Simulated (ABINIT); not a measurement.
# Li3OBr (Pm-3m): G0W0 in ABINIT against the bands in the screening, part 2 of 2

How does the gap of Li3OBr (Pm-3m) converge in the bands in the screening?

ABINIT 10.8.3; LDA and many-body steps on it, plane waves. Known limits of the many-body steps: not at the basis limit; no spin-orbit coupling; coarse k mesh.

So far. Step 2 (Screening, 2×2×2 mesh, 19 bands, screening to 106.1 eV): Local fields lower ε∞ by 8 %. On a Γ-centred mesh this coarse the value itself is usually too large, while a short band sum pulls it down. Step 3 (19 bands): The gap on the mesh goes from 4.25 eV to 6.47 eV, a correction of +2.22 eV.

### 5. 36 bands

This step: G0W0 on LDA, plane waves, norm-conserving pseudopotentials.

Contents of run.abi:

```
acell 3*1.0 Angstrom
rprim 
  3.948643000000 0.000000000000 0.000000000000
  0.000000000000 3.948643000000 0.000000000000
  0.000000000000 0.000000000000 3.948643000000
ntypat 3
znucl 3 35 8
natom 5
typat 1 1 1 2 3
xred 
  0.500000000000 0.000000000000 0.000000000000
  0.000000000000 0.000000000000 0.500000000000
  0.000000000000 0.500000000000 0.000000000000
  0.500000000000 0.500000000000 0.500000000000
  0.000000000000 0.000000000000 0.000000000000
pp_dirpath "pseudos"
pseudos "Li.upf, Br.upf, O.upf"
ecut 36
ngkpt 2 2 2
nshiftk 1
shiftk 0 0 0
kptopt 1
chksymbreak 0
istwfk *1
occopt 1
irdwfk 1
optdriver 4
nband 36
gwcalctyp 0
ecutsigx 36
symsigma 1
nkptgw 2
kptgw 
  0.5000000000 0.5000000000 0.0000000000
  0.0000000000 0.0000000000 0.0000000000
bdgw 
  10 13
  9 14
ecuteps 3.9
irdscr 1
ppmodel 1
indata_prefix "in"
outdata_prefix "out"
tmpdata_prefix "tmp"
```

The run is started by

```
$ OMP_NUM_THREADS=1 mpirun -n 4 abinit run.abi > log
```

Log:

```text
.Version 10.8.3 of ABINIT. v10.8.2 released Aug 2026.

 Symmetries : space group Pm -3 m (#221); Bravais cP (primitive cubic)
[... echo of the input left out ...]
== DATASET  1 ==================================================================
-   mpi_nproc: 4, omp_nthreads: 1 (-1 if OMP is not activated)

--- !DatasetInfo
iteration_state: {dtset: 1, }
dimensions: {natom: 5, nkpt: 4, mband: 36, nsppol: 1, nspinor: 1, nspden: 1, mpw: 4337, }
cutoff_energies: {ecut:  36.0, pawecutdg:  -1.0, }
electrons: {nelect:   2.20000000E+01, charge:   0.00000000E+00, occopt:   1.00000000E+00, tsmear:   1.00000000E-02, }

 SIGMA: Calculation of the GW corrections

 Based on a program developped by R.W. Godby, V. Olevano, G. Onida, and L. Reining.
 Incorporated in ABINIT by V. Olevano, G.-M. Rignanese, and M. Torrent.
.Using double precision arithmetic ; gwpc =  8

[... cell and pseudopotentials left out ...]
--------------------------------------------------------------------------------

 ==== K-mesh for the wavefunctions ====
 Number of points in the irreducible wedge :     4
[... list of points left out ...]
 Together with 48 symmetry operations and time-reversal symmetry
 yields     8 points in the full Brillouin Zone.

 ==== Q-mesh for screening function ====
 Number of points in the irreducible wedge :     4
[... list of points left out ...]
 Together with 48 symmetry operations and time-reversal symmetry
 yields     8 points in the full Brillouin Zone.

 vcoul_init : cutoff-mode = AUXILIARY_FUNCTION
 q-points for optical limit:   1
     1)      0.000010    0.000020    0.000030
 setmesh: FFT mesh size selected  =    45x   45x   45
          total number of points  =        91125

 Number of electrons calculated from density =   22.0000; Expected =   22.0000
[...]
number of omega for Sigma on real axis              0
 max omega for Sigma on real axis  [eV]           0.00
 zcut for avoiding poles [eV]                     0.10

 EPSILON^-1 parameters (SCR file):
 dimension of the eps^-1 matrix on file            171
 dimension of the eps^-1 matrix used               171
 number of plane-waves for wavefunctions          4337
 number of bands                                    36
 number of q-points in IBZ                           4
 number of frequencies                               2
 number of real frequencies                          1
 number of imag frequencies                          1

 matrix elements of self-energy operator (all in [eV])

 Perturbative Calculation

--- !SelfEnergy_ee
iteration_state: {dtset: 1, }
kpoint     : [   0.500,    0.500,    0.000, ]
spin       : 1
KS_gap     :    4.253
QP_gap     :    6.055
Delta_QP_KS:    1.802
data: !SigmaeeData |
     Band     E0 <VxcDFT>   SigX SigC(E0)      Z dSigC/dE  Sig(E)    E-E0       E
       10   1.879 -17.936 -22.847   4.545   0.771  -0.298 -18.218  -0.282   1.597
       11   1.879 -17.936 -22.847   4.545   0.771  -0.298 -18.218  -0.282   1.597
       12   6.132  -8.594  -3.577  -3.207   0.840  -0.191  -7.074   1.520   7.652
[...]
--- !SelfEnergy_ee
iteration_state: {dtset: 1, }
kpoint     : [   0.000,    0.000,    0.000, ]
spin       : 1
KS_gap     :    4.876
QP_gap     :    6.694
Delta_QP_KS:    1.818
data: !SigmaeeData |
     Band     E0 <VxcDFT>   SigX SigC(E0)      Z dSigC/dE  Sig(E)    E-E0       E
[...]
13   8.012  -8.680  -3.736  -3.194   0.838  -0.193  -7.212   1.468   9.480
       14   8.012  -8.680  -3.736  -3.194   0.838  -0.193  -7.212   1.468   9.480

== END DATASET(S) ==============================================================
================================================================================

 -outvars: echo values of variables after computation  --------
           etotal      0.0000000000E+00
            nband          36
             nkpt           4
          spgroup         221
 [... the other variables as echoed above ...]

 Calculation completed.
```

The job ended after 5.6 s (4 MPI ranks of Arm Neoverse N1, shared host; peak memory 0.23 GiB).

Numbers from this step:

```yaml
g0w0_gap_on_the_points_computed: 6.055 eV
starting_gap_on_the_mesh: 4.253 eV
k_of_the_valence_top: 0.5, 0.5, 0
k_of_the_conduction_bottom: 0.5, 0.5, 0
z_at_the_valence_top: 0.771
z_at_the_conduction_bottom: 0.84
least_direct_g0w0_gap_on_the_computed_points: 6.055 eV
```

Against the run before, the gap moves by −0.420 eV.

### 6. Screening, 2×2×2 mesh, 69 bands, screening to 106.1 eV

This step: RPA screening on LDA, plane waves, norm-conserving pseudopotentials.

Edit run.abi of step 5 so:

```diff
@@ -26,17 +26,8 @@
 irdwfk 1
-optdriver 4
-nband 36
-gwcalctyp 0
-ecutsigx 36
-symsigma 1
-nkptgw 2
-kptgw 
-  0.5000000000 0.5000000000 0.0000000000
-  0.0000000000 0.0000000000 0.0000000000
-bdgw 
-  10 13
-  9 14
+optdriver 3
+nband 69
 ecuteps 3.9
-irdscr 1
-ppmodel 1
+inclvkb 2
+awtr 1
+symchi 1
 indata_prefix "in"
```

Log:

```text
.Version 10.8.3 of ABINIT. v10.8.2 released Aug 2026.

 Symmetries : space group Pm -3 m (#221); Bravais cP (primitive cubic)
[... echo of the input left out ...]
== DATASET  1 ==================================================================
-   mpi_nproc: 4, omp_nthreads: 1 (-1 if OMP is not activated)

--- !DatasetInfo
iteration_state: {dtset: 1, }
dimensions: {natom: 5, nkpt: 4, mband: 69, nsppol: 1, nspinor: 1, nspden: 1, mpw: 4337, }
cutoff_energies: {ecut:  36.0, pawecutdg:  -1.0, }
[...]
--------------------------------------------------------------------------------
[... chi0 elements left out ...]
 For q-point:  0.000010 0.000020 0.000030
  dielectric constant =   4.4892
  dielectric constant without local fields =   5.0416

  Average fulfillment of the sum rule on Im[epsilon] for q-point    1 :     58.96  [%]
[... wings left out ...]
  q-point number  2        q = ( 0.500000, 0.000000, 0.000000) [r.l.u.]
--------------------------------------------------------------------------------
[... chi0 elements left out ...]
  Average fulfillment of the sum rule on Im[epsilon] for q-point    2 :     67.34  [%]

 [... 2 further q-points ...]
```

The job ended after 8.7 s (4 MPI ranks; peak memory 0.54 GiB).

This step gave:

* ε∞ with local fields, on this mesh, along the program's q direction: 4.489
* the same without local fields: 5.042
* plasma frequency: 22.20 eV
* plane waves in the screening matrix: 171

### 7. 69 bands

This step: G0W0 on LDA, plane waves, norm-conserving pseudopotentials.

Edit run.abi of step 6 so:

```diff
@@ -26,8 +26,17 @@
 irdwfk 1
-optdriver 3
-nband 69
+optdriver 4
+nband 36
+gwcalctyp 0
+ecutsigx 36
+symsigma 1
+nkptgw 2
+kptgw 
+  0.5000000000 0.5000000000 0.0000000000
+  0.0000000000 0.0000000000 0.0000000000
+bdgw 
+  10 13
+  9 14
 ecuteps 3.9
-inclvkb 2
-awtr 1
-symchi 1
+irdscr 1
+ppmodel 1
 indata_prefix "in"
```

Log:

```text
.Version 10.8.3 of ABINIT. v10.8.2 released Aug 2026.

 Symmetries : space group Pm -3 m (#221); Bravais cP (primitive cubic)
[... echo of the input left out ...]
== DATASET  1 ==================================================================
-   mpi_nproc: 4, omp_nthreads: 1 (-1 if OMP is not activated)

--- !DatasetInfo
iteration_state: {dtset: 1, }
dimensions: {natom: 5, nkpt: 4, mband: 36, nsppol: 1, nspinor: 1, nspden: 1, mpw: 4337, }
cutoff_energies: {ecut:  36.0, pawecutdg:  -1.0, }
[...]
Band     E0 <VxcDFT>   SigX SigC(E0)      Z dSigC/dE  Sig(E)    E-E0       E
[...]
13   8.012  -8.680  -3.736  -3.294   0.839  -0.192  -7.296   1.384   9.396
       14   8.012  -8.680  -3.736  -3.294   0.839  -0.192  -7.296   1.384   9.396

== END DATASET(S) ==============================================================
================================================================================

 -outvars: echo values of variables after computation  --------
           etotal      0.0000000000E+00
            nband          36
             nkpt           4
          spgroup         221
 [... the other variables as echoed above ...]

 Calculation completed.
```

The job ended after 5.7 s (4 MPI ranks; peak memory 0.23 GiB).

Numbers from this step:

- G0W0 gap on the points computed: 5.914 eV
- starting gap on the mesh: 4.253 eV
- k of the valence top: 0.5, 0.5, 0
- k of the conduction bottom: 0.5, 0.5, 0
- least direct G0W0 gap on the computed points: 5.914 eV

Against the run before, the gap moves by −0.141 eV.

### 8. Side by side

Times are wall times on 4 MPI ranks of Arm Neoverse N1, shared host, good to a factor of about two. A run's time includes the screening step that it read.

```csv
run,mesh,bands,screening cutoff (eV),DFT gap (eV),gap on the mesh (eV),direct (eV),ε∞ used,time
19 bands,2×2×2,36,106.1,4.253,6.475,6.475,4.30,10 s
36 bands,2×2×2,36,106.1,4.253,6.055,6.055,4.47,12 s
69 bands,2×2×2,36,106.1,4.253,5.914,5.914,4.49,14 s
```

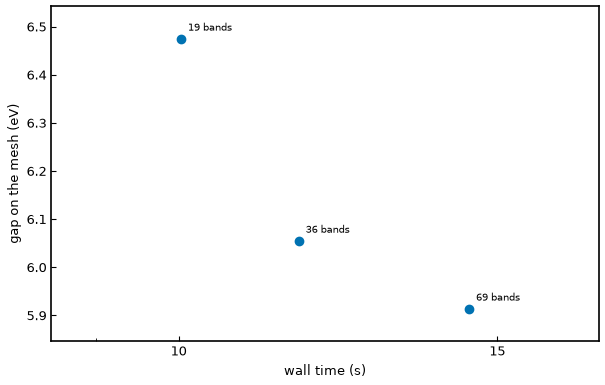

Result against wall time.

### 9. Summary of results

```json
{"19 bands": "6.475 eV", "36 bands": "6.055 eV", "69 bands": "5.914 eV", "known limits": "not at the basis limit; no spin-orbit coupling; coarse k mesh"}
```

The setting moved: bands in the screening. From 19 bands to 69 bands the gap moves by −0.56 eV. The last step still moves it by −0.141 eV. Bands and screening cutoff are coupled, so a series along one setting does not show full convergence. Bands and cutoff are finite, so the gap is not at the basis limit. The miss can reach some tenths of an eV and take either sign; the mesh is an error of its own. In the G0W0 runs levels were corrected at 2 k points alone, so a gap called «on the mesh» is the least over those, and an edge elsewhere would be missed. The 2×2×2 mesh is coarse for this cell, which bears on the long-range parts of exchange and screening. The many-body steps are scalar-relativistic: spin-orbit coupling is not in them.

[Paths, hosts, dates, memory and timing lines, banners, echoed tables and standing remarks are left out of the program output.]

[Logs are printed without paths, hosts, clocks, repeated set-up lines and the standing remarks that a program may print on its own settings, such as how far it seeks lower states.]

[Runs of the session that timed out or met a known fault of the program may be left out.]

[Hosts, paths, dates, database ids (printed as entryN), source tags and the programs' standing remarks are cut or masked in the printed files.]

[G0W0 gaps are taken among the corrected bands and points alone; a level outside them can change the order at an edge.]

[Where the unnamed code stands beside ABINIT at settings called matched, ABINIT's density can come from a denser mesh and the files from another edition; pairs whose starting gaps differed by over 0.03 eV were left out, so agreement reads better than it is.]
